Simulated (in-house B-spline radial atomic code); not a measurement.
# Pu⁵⁹⁺: excited configurations

Aim: the energies of several excited configurations of Pu⁵⁹⁺ above a reference configuration, each from its own self-consistent run.

The numbers are computed with in-house B-spline radial atomic code version 1 (Dirac-Hartree-Fock, average of configuration, Fermi nucleus, basis-set limit), except any that are marked as measured or tabulated.

### 1 The system

```
element       : plutonium (Z = 94)
charge        : +59
electrons     : 35
configuration : [Ar] 3d10 4s2 4p5
Hamiltonian   : Dirac-Coulomb
nucleus       : Fermi, rms radius 5.895 fm
```

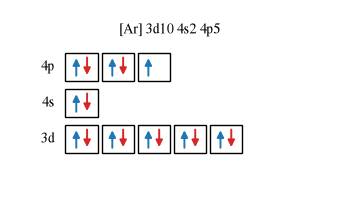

Occupation of the outer shells (arrows by Hund's rule).

The boxes draw the filling by Hund's rule, which heavy ions in jj coupling don't follow; these runs average over all states of the configuration.

Input settings:

```ini
Z = 94
electrons = 35.0
configuration = [Ar] 3d10 4s2 4p5
hamiltonian = dirac
method = hf
spin_polarised = False
nucleus = fermi
rms_radius = 5.8948
mass_number = 244
atomic_mass = 244.064204401
speed_of_light = 137.035999084
```

This reference run was done before. Its total energy is -26825.289394 hartree, and its levels are (the highest eight at most):

```tsv
orbital	occupation	energy (eV)	<r> (bohr)
3s1/2	2	-9291.37	0.1402
3p1/2	2	-8923.09	0.1315
3p3/2	4	-7884.93	0.1490
3d3/2	4	-7323.69	0.1282
3d5/2	6	-7114.96	0.1334
4s1/2	2	-4439.50	0.2810
4p1/2	1.66667	-4268.13	0.2759
4p3/2	3.33333	-3919.18	0.3009
```

### 2 Configuration [Ar] 3d9 4s2 4p5 8f1

Input settings:

```ini
Z = 94
electrons = 35.0
configuration = [Ar] 3d9 4s2 4p5 8f1
hamiltonian = dirac
method = hf
spin_polarised = False
nucleus = fermi
rms_radius = 5.8948
mass_number = 244
atomic_mass = 244.064204401
speed_of_light = 137.035999084
```

### 3 [Ar] 3d10 4s1 4p5 8f1

The settings differ from step 2 so:

```diff
@@ -2,3 +2,3 @@
 electrons = 35.0
-configuration = [Ar] 3d9 4s2 4p5 8f1
+configuration = [Ar] 3d10 4s1 4p5 8f1
 hamiltonian = dirac
```

### 4 Configuration [Ar] 3d10 4s2 4p4 4f1

The settings differ from step 3 so:

```diff
@@ -2,3 +2,3 @@
 electrons = 35.0
-configuration = [Ar] 3d10 4s1 4p5 8f1
+configuration = [Ar] 3d10 4s2 4p4 4f1
 hamiltonian = dirac
```

### 5 Run with [Ar] 3d9 4s2 4p5 8s1

The settings differ from step 4 so:

```diff
@@ -2,3 +2,3 @@
 electrons = 35.0
-configuration = [Ar] 3d10 4s2 4p4 4f1
+configuration = [Ar] 3d9 4s2 4p5 8s1
 hamiltonian = dirac
```

### 6 Configuration [Ar] 3d10 4s1 4p5 6g1

The settings differ from step 5 so:

```diff
@@ -2,3 +2,3 @@
 electrons = 35.0
-configuration = [Ar] 3d9 4s2 4p5 8s1
+configuration = [Ar] 3d10 4s1 4p5 6g1
 hamiltonian = dirac
```

Before running: How far above the reference does each configuration lie (order and size, in eV)?

As calculated:

| net move | configuration | energy above the reference (eV) | with Breit, QED, recoil (eV) | largest <r> (bohr) |
| --- | --- | --- | --- | --- |
| 4p → 4f | [Ar] 3d10 4s2 4p4 4f1 | 702.35 | 697.25 | 0.301 |
| 4s → 6g | [Ar] 3d10 4s1 4p5 6g1 | 3052.18 | 3043.41 | 0.714 |
| 4s → 8f | [Ar] 3d10 4s1 4p5 8f1 | 3642.11 | 3633.43 | 1.44 |
| 3d → 8s | [Ar] 3d9 4s2 4p5 8s1 | 6284.10 | 6276.47 | 1.35 |
| 3d → 8f | [Ar] 3d9 4s2 4p5 8f1 | 6393.69 | 6385.33 | 1.44 |

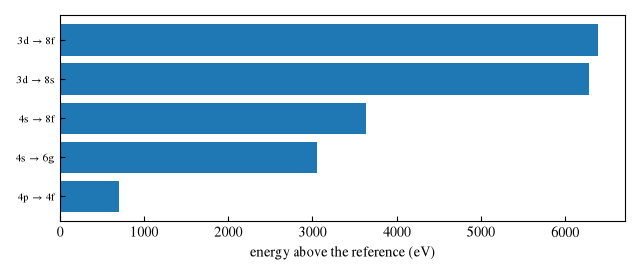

The configurations in order of energy, labelled by the net move of electrons.

Quantum defects of the promoted electron, δ = n − ζ/√(−2ε) with ζ = 60 and ε its orbital energy in hartree:

| promotion | δ |
| --- | --- |
| 4s → 6g | 0.057 |
| 4s → 8f | 0.159 |
| 3d → 8s | 0.655 |
| 3d → 8f | 0.167 |

The energies run from 702.35 eV (4p → 4f) to 6393.69 eV (3d → 8f). Koopmans' estimate of the ionisation threshold is 3919.18 eV; 2 configurations exceed it by over 2 % and could autoionise. Of those tabulated, the defect is largest for 8s (0.66) and least for 6g (0.06). These are averages over configurations, without correlation, not spectroscopic levels.

Timing: 6 timed runs behind this took 0.55 to 0.94 s of wall time each (median 0.64 s), on one thread (processor not recorded).
